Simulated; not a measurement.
## Field-gradient calculation, with input and output: TiGa3

System: TiGa3 (I4/mmm, 4 atoms in the cell).
Method: DFT, PBEsol, PAW with the program's default frozen-core files, scalar-relativistic, no spin polarisation.

The structure derives from an entry of the Crystallography Open Database. It belongs to a series of runs on one base structure; here: zz strain of -1 %, PAW files. Figures and captions count atoms from 1; the log counts them from 0 in places.

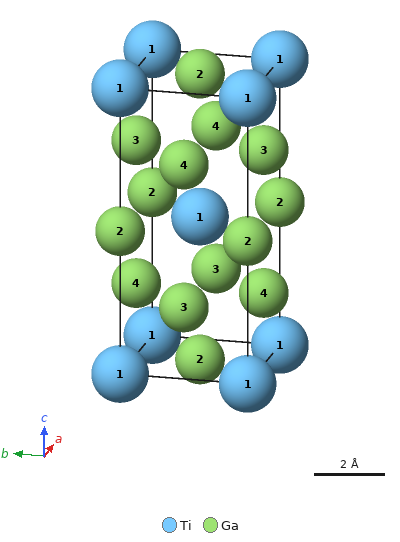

*The input geometry (spheres-only view of the cell 2 times as large as that of the calculation, set on its symmetry axes, seen at an oblique angle; atoms are numbered from 1 in the order of the input). An atom can appear more than once, as a periodic image.*

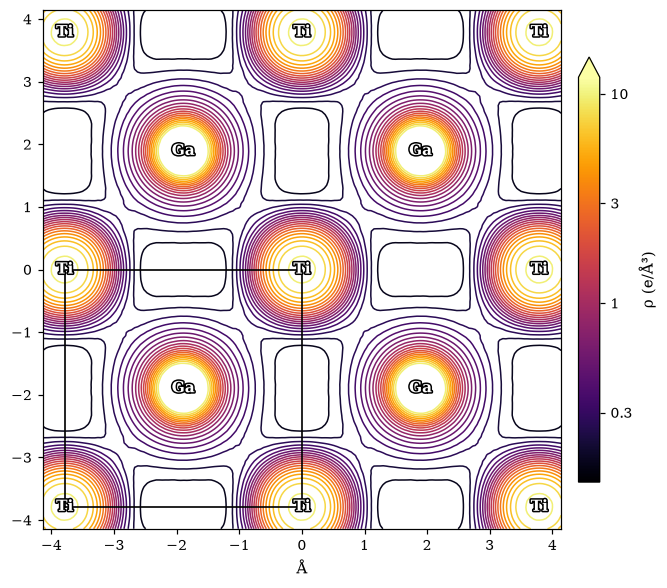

*Valence pseudo-density on the (001) plane of the conventional cell.*

Atoms in the plane: Ti and Ga. Ti–Ga (2.68 Å): ρ is about 0.26 e/Å³ halfway. Away from the nuclei the density in this plane falls to 0.14 e/Å³ at its lowest. Core electrons are frozen (PAW), so the fields are smoothed inside the atomic spheres.

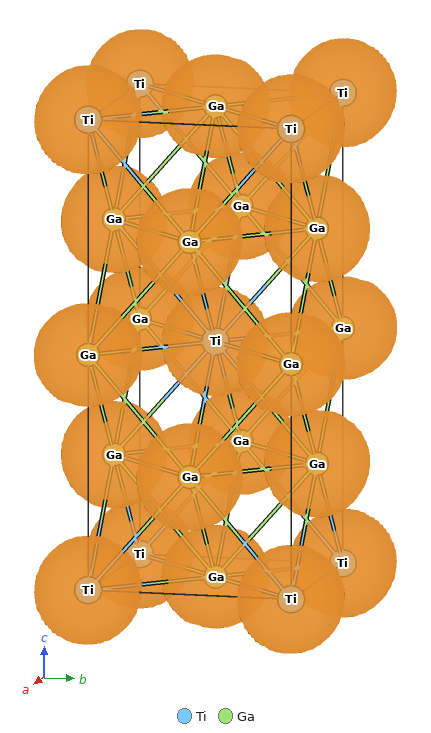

*Isosurface of the valence electron density at 0.4 e/Å³ (orange), seen slightly off an axis. Sticks mark near contacts. The outline is the cell set on symmetry axes.*

At this value the density breaks into separate islands; it holds about 80 % of the electrons treated as valence (semicore included). It is pinched off along the Ti–Ga (2.68 Å), Ga–Ga (2.68 Å), Ti–Ga (2.87 Å) and Ga–Ga (2.87 Å) contacts. On the grid the lowest density along these lines, outside the cores, is 0.26 e/Å³ (Ti–Ga, 2.68 Å), 0.27 e/Å³ (Ga–Ga, 2.68 Å), 0.2 e/Å³ (Ti–Ga, 2.87 Å) and 0.21 e/Å³ (Ga–Ga, 2.87 Å).

These pictures come from the run below.

### Input
```yaml
crystal:
  lattice:
    - [-1.8945, 1.8945, 4.32333]
    - [1.8945, -1.8945, 4.32333]
    - [1.8945, 1.8945, -4.32333]
  atoms:
    - { symbol: Ti, position: [0.0, 0.0, 0.0] }
    - { symbol: Ga, position: [0.5, 0.5, 0.0] }
    - { symbol: Ga, position: [0.75, 0.25, 0.5] }
    - { symbol: Ga, position: [0.25, 0.75, 0.5] }
kpoints:
  mp_grid: { grid: [14, 14, 14] }
scf:
  occupations: { method: fermi_dirac, width: 0.05 }
hamiltonian:
  xc: pbesol
  pseudopotentials: { kind: paw }
output:
  forces: true
  stress: true
  eigenvalues: true
  efg: { contact_densities: true }
  write_density: true
  write_potential: true
  elf: true
  volumetric_format: npy
```

Launch command:
```bash
dft run input.yaml --threads 1 --pin off --max-ram 4096MiB --backend cpu --events-out ev --progress --plain --runs-dir out
```

### Output
```
Engine: dft, x86_64-unknown-linux-gnu
Pseudopotentials: kind: paw
Pseudopotential: Ti, paw, valence charge 12, recommended cutoff 420 eV (normal), Ti.paw
Pseudopotential: Ga, paw, valence charge 13, recommended cutoff 420 eV (normal), Ga.paw
Functional definition: PBEsol
  exchange = pbesol_x
  correlation = pbesol_c
Crystal: 4 atoms, lattice volume = 62.068 Å³
Basis set: ecut = 420 eV, 1211 PW (Γ), exchange–correlation on 72×72×72 points (8 copies of the dense FFT grid, shifted against one another)
Bands: 31, of which v1, the nominal top of the filled ones, is band 26 counted from 1 (25 counted from 0)
Symmetry: 16 space group operations
Space group: I4/mmm (ITA 139), of the structure as read, at distance tolerance 4.0e-5 Å
k-points: 244 of 2744
Non-local potential: Ti, projectors of the file, l = 0: 3, l = 1: 2, l = 2: 3, l = 3: 1
Non-local potential: Ga, projectors of the file, l = 0: 2, l = 1: 2, l = 2: 3, l = 3: 1
PAW form: soft (Blöchl's): semilocal exchange-correlation on the pseudo side does not see the compensation charge
PAW frozen core: Ti, regenerated for the run's functional, and the local potential with it (the file was generated under x = pbe(κ = 0.804, μ = 0.2195149727645171), c = pbe(β = 0.06672455060314922))
PAW frozen core: Ga, regenerated for the run's functional, and the local potential with it (the file was generated under x = pbe(κ = 0.804, μ = 0.2195149727645171), c = pbe(β = 0.06672455060314922))
PAW one-centre angular grid: Ti, 590 points (default); XC on 64 Gauss nodes
PAW one-centre angular grid: Ga, 590 points (default); XC on 64 Gauss nodes
Initial density: superposition of atomic densities (neutral atoms: chi_scale 0, normalization atom), corrected by the library's trained network
Initial wavefunctions: pseudopotential atomic-orbital guess
Functional: x = pbesol(κ = 0.804, μ = 0.12345679012345678), c = pbesol(β = 0.046)
SCF iter   1: F=—  HF=-13705.246243 eV  |F-HF|=—  |Δ(HF+E_count)|=         —  Δρ=7.30e-3  dr2=3.97e-2  ethr=1.77e-3  ⟨swp⟩=5.9  Hψ=31335  notcnv=0
preconditioner: auto → Kerker (q_TF=auto, 2.640 Å⁻¹)  [metal: Δε(μ)=0.003 eV  Ē_g=16.401 eV  σ=0.050 eV  W_gap=0.01  n_scr=14 (ndim 8)  ℏωp=33.0 eV  f_vac=0.000  D(μ)=1.49/eV (n_scr^D=10)]
SCF iter   2: F=—  HF=-13705.240260 eV  |F-HF|=—  |Δ(HF+E_count)|=   5.98e-3  Δρ=3.26e-3  dr2=9.29e-3  ethr=7.79e-5  ⟨swp⟩=2.4  Hψ=12368  notcnv=0  defer=97
SCF iter   3: F=—  HF=-13705.239024 eV  |F-HF|=—  |Δ(HF+E_count)|=   1.24e-3  Δρ=8.60e-4  dr2=3.81e-4  ethr=1.82e-5  ⟨swp⟩=2.3  Hψ=11091  notcnv=0  defer=97
SCF iter   4: F=—  HF=-13705.238809 eV  |F-HF|=—  |Δ(HF+E_count)|=   2.15e-4  Δρ=3.14e-4  dr2=7.30e-5  ethr=7.48e-7  ⟨swp⟩=2.0  Hψ=12670  notcnv=0  defer=97
SCF iter   5: F=—  HF=-13705.238794 eV  |F-HF|=—  |Δ(HF+E_count)|=   1.51e-5  Δρ=8.10e-5  dr2=8.13e-6  ethr=1.43e-7  ⟨swp⟩=2.0  Hψ=12944  notcnv=0  defer=97
SCF iter   6: F=—  HF=-13705.238792 eV  |F-HF|=—  |Δ(HF+E_count)|=   2.03e-6  Δρ=1.22e-5  dr2=1.37e-7  ethr=1.59e-8  ⟨swp⟩=2.0  Hψ=8952  notcnv=0  defer=97
SCF iter   7: F=-13705.238792 eV  HF=-13705.238792 eV  |F-HF|=1.69e-9  |Δ(HF+E_count)|=   2.40e-8  Δρ=2.44e-6  dr2=3.56e-9  ethr=1.96e-10  ⟨swp⟩=8.8  Hψ=47910  notcnv=0
SCF 1 converged in 7 iterations: F = -13705.238792 eV  dr2 = 3.56e-9
  greatest PAW one-centre occupation: 0.999 electrons in one spin orbital (limit 2), on the Ti atom at site 0 (counted from 0), in its partial waves of l = 0
SCF converged after 7 iterations
Free energy (F): -13705.238792 eV
Harris-Foulkes:  -13705.238792 eV  (|F-HF|=1.69e-9)
Internal energy: -13705.226303 eV  (E = F + TS)
E sigma→0 (E₀):  -13705.232548 eV
Entropy (-TS):   -0.012488 eV (-3.122 meV/atom)
Fermi energy:    12.841683 eV
--- Per-component energies (eV) ---
  E_band       = -145.750432
  E_kinetic    = 623.293809
  E_local      = -5685.612387  (includes V_loc(G=0)·N_el)
  E_nonlocal   = 1283.159728
  E_hartree    = 2664.776347
  E_xc         = -306.078103
  E_vxc        = -300.673568  (∫ρ·V_xc dr)
  E_paw        = -6865.905456  (= ΣΔE_a)
  E_vpaw       = -1395.468756  (= ΣTr[D̂ρ^β])
  E_aug_tail   = -0.000285  (compensation charges beyond the density's cutoff)
  E_ewald      = -5421.588274
  E_core_change = 2.728318  (= ΣΔE_core)
  E_smearing   = -0.012488  (= −TS)
  E_closure    = -0.000000  (closes the sum)
  Σ components = -13705.238792   (vs F -13705.238792, Δ=0.00e0)
--- Forces (eV/Å), atoms counted from 1 ---
  atom   1  Ti    -0.00000000     0.00000000     0.00000000
  atom   2  Ga     0.00000000     0.00000000     0.00000000
  atom   3  Ga     0.00000000     0.00000000     0.00000000
  atom   4  Ga    -0.00000000     0.00000000     0.00000000
  max |Σ_I F_I| component: 2.08e-17 eV/Å
--- Stress (GPa, compression-positive) ---
       -3.107585       0.000000      -0.000000
        0.000000      -3.107585       0.000000
        0.000000       0.000000      -0.416718
  P = ⅓ Tr σ = -2.2106 GPa (-22.106 kbar)
--- PAW observables at the nuclei: V_zz in 10²¹ V/m², potentials from the cell's mean, atoms counted from 1 ---
  atom   1  Ti V_zz =    -1.798957   η = 0.0000   by run symmetry: allowed
            electrostatic potential = -2531.804663 V   contact ρ = 56633.286535 e/Å³
  atom   2  Ga V_zz =    +9.652359   η = 0.0000   by run symmetry: allowed
            electrostatic potential = -4136.426309 V   contact ρ = 187064.427301 e/Å³
  atom   3  Ga V_zz =    -2.836681   η = 0.0000   by run symmetry: allowed
            electrostatic potential = -4136.340694 V   contact ρ = 187051.692227 e/Å³
  atom   4  Ga V_zz =    -2.836681   η = 0.0000   by run symmetry: allowed
            electrostatic potential = -4136.340694 V   contact ρ = 187051.692227 e/Å³
--- Band table (eV; the first three rows and the last of 244) ---
  k-point 0: bands = ["-43.6615", "-20.0824", "-20.0824", "-19.9965", "-2.1642", "-2.0369", "-2.0096", "-1.8664", "-1.8664", "-1.8432", "-1.8432", "-1.7775", "-1.7701", "-1.7614", "-1.6280", "-1.6018", "-1.6018", "-1.5840", "-1.4287", "1.4600", "8.9918", "9.7370", "11.5138", "11.5138", "11.6121", "13.2637", "13.9475", "14.9126", "14.9126", "16.0232", "16.3941"]
  k-point 1: bands = ["-43.6614", "-20.0842", "-20.0837", "-19.9963", "-2.1497", "-2.0245", "-1.9990", "-1.8745", "-1.8586", "-1.8446", "-1.8433", "-1.7704", "-1.7662", "-1.7565", "-1.6366", "-1.6136", "-1.6000", "-1.5919", "-1.4478", "1.5708", "9.0668", "9.7157", "10.8567", "11.4584", "11.5030", "13.3338", "13.9761", "14.9930", "15.0553", "15.5957", "16.1038"]
  k-point 2: bands = ["-43.6609", "-20.0890", "-20.0874", "-19.9957", "-2.1151", "-1.9900", "-1.9675", "-1.8912", "-1.8491", "-1.8438", "-1.8380", "-1.7577", "-1.7489", "-1.7451", "-1.6578", "-1.6455", "-1.6140", "-1.6093", "-1.4895", "1.9028", "9.2576", "9.6353", "9.8814", "11.0967", "11.4761", "12.3026", "14.8774", "15.0584", "15.1019", "15.1978", "16.1205"]
  k-point 243: bands = ["-43.6614", "-20.0825", "-20.0825", "-19.9998", "-2.1491", "-2.1115", "-2.0330", "-2.0330", "-1.9315", "-1.8856", "-1.7845", "-1.7531", "-1.6655", "-1.6655", "-1.6028", "-1.6028", "-1.5877", "-1.5333", "-1.4287", "3.0406", "4.2084", "10.6838", "11.5943", "11.5943", "12.7686", "13.7436", "13.7436", "13.9681", "15.9885", "17.0573", "18.4652"]
```

### File rho_z.tsv
```
# z_ang	rho[e/angstrom^3]
# format = dft-planar-average/11
# lattice	-1.894500000	1.894500000	4.323330000
# lattice	1.894500000	-1.894500000	4.323330000
# lattice	1.894500000	1.894500000	-4.323330000
# sites	4
# site	22	0.000000000	0.000000000	0.000000000
# site	31	0.000000000	0.000000000	4.323330000
# site	31	-0.000000000	1.894500000	2.161665000
# site	31	1.894500000	-0.000000000	2.161665000
0.000000	1.320186e0
0.141283	1.274960e0
0.282567	1.153111e0
0.423850	9.883750e-1
0.565133	8.174452e-1
0.706417	6.662822e-1
0.847700	5.465519e-1
0.988984	4.597778e-1
1.130267	4.032789e-1
1.271550	3.746005e-1
1.412834	3.742980e-1
1.554117	4.076799e-1
1.695400	4.852914e-1
1.836684	6.203097e-1
1.977967	8.199849e-1
2.119251	1.071554e0
2.260534	1.331450e0
2.401817	1.531579e0
2.543101	1.607226e0
2.684384	1.531579e0
2.825667	1.331450e0
2.966951	1.071554e0
3.108234	8.199849e-1
3.249517	6.203097e-1
3.390801	4.852914e-1
3.532084	4.076799e-1
3.673368	3.742980e-1
3.814651	3.746005e-1
3.955934	4.032789e-1
4.097218	4.597778e-1
4.238501	5.465519e-1
4.379784	6.662822e-1
4.521068	8.174452e-1
4.662351	9.883750e-1
4.803634	1.153111e0
4.944918	1.274960e0
```

### File v_z.tsv
```
# z_ang	v_es[eV]	v_tot[eV]
# format = dft-planar-average/11
# xc	pbesol
# density_cutoff_ev	1680
# datasets	Ti=:simpson_from_first_knot:soft:shift=-797321	Ga=:simpson_from_first_knot:soft:shift=-1252651
# lattice	-1.894500000	1.894500000	4.323330000
# lattice	1.894500000	-1.894500000	4.323330000
# lattice	1.894500000	1.894500000	-4.323330000
# sites	4
# site	22	0.000000000	0.000000000	0.000000000
# site	31	0.000000000	0.000000000	4.323330000
# site	31	-0.000000000	1.894500000	2.161665000
# site	31	1.894500000	-0.000000000	2.161665000
0.000000	6.186692e0	-5.443708e0
0.141283	6.201227e0	-5.417083e0
0.282567	6.244357e0	-5.336434e0
0.423850	6.314027e0	-5.203604e0
0.565133	6.400384e0	-5.033925e0
0.706417	6.476575e0	-4.863522e0
0.847700	6.522209e0	-4.721041e0
0.988984	6.548491e0	-4.603280e0
1.130267	6.590085e0	-4.487780e0
1.271550	6.680640e0	-4.355691e0
1.412834	6.830795e0	-4.205230e0
1.554117	7.020644e0	-4.054525e0
1.695400	7.207163e0	-3.938700e0
1.836684	7.346481e0	-3.892677e0
1.977967	7.420948e0	-3.921853e0
2.119251	7.451175e0	-3.987230e0
2.260534	7.466030e0	-4.042166e0
2.401817	7.474311e0	-4.071684e0
2.543101	7.477136e0	-4.079995e0
2.684384	7.474311e0	-4.071684e0
2.825667	7.466030e0	-4.042166e0
2.966951	7.451175e0	-3.987230e0
3.108234	7.420948e0	-3.921853e0
3.249517	7.346481e0	-3.892677e0
3.390801	7.207163e0	-3.938700e0
3.532084	7.020644e0	-4.054525e0
3.673368	6.830795e0	-4.205230e0
3.814651	6.680640e0	-4.355691e0
3.955934	6.590085e0	-4.487780e0
4.097218	6.548491e0	-4.603280e0
4.238501	6.522209e0	-4.721041e0
4.379784	6.476575e0	-4.863522e0
4.521068	6.400384e0	-5.033925e0
4.662351	6.314027e0	-5.203604e0
4.803634	6.244357e0	-5.336434e0
4.944918	6.201227e0	-5.417083e0
```

### Results in brief

| quantity | value |
| --- | --- |
| outcome | converged |
| space group (tolerance 0.01 Å) | I4/mmm (139) |
| electrons treated | 51 |
| free energy | −13705.2388 eV |
| Fermi energy | 12.842 eV |
| pressure | −2.21 GPa |
| field gradient V_zz (10²¹ V/m²) | Ti −1.80, Ga 9.65, Ga −2.84, Ga −2.84 |
| largest force (length of the vector) | under 0.001 eV/Å |
| hardware | 1 thread of AMD EPYC (Zen 5), 32 GiB of memory available, shared host |
| wall time | 9.5 s |
| peak memory | 0.71 GiB |
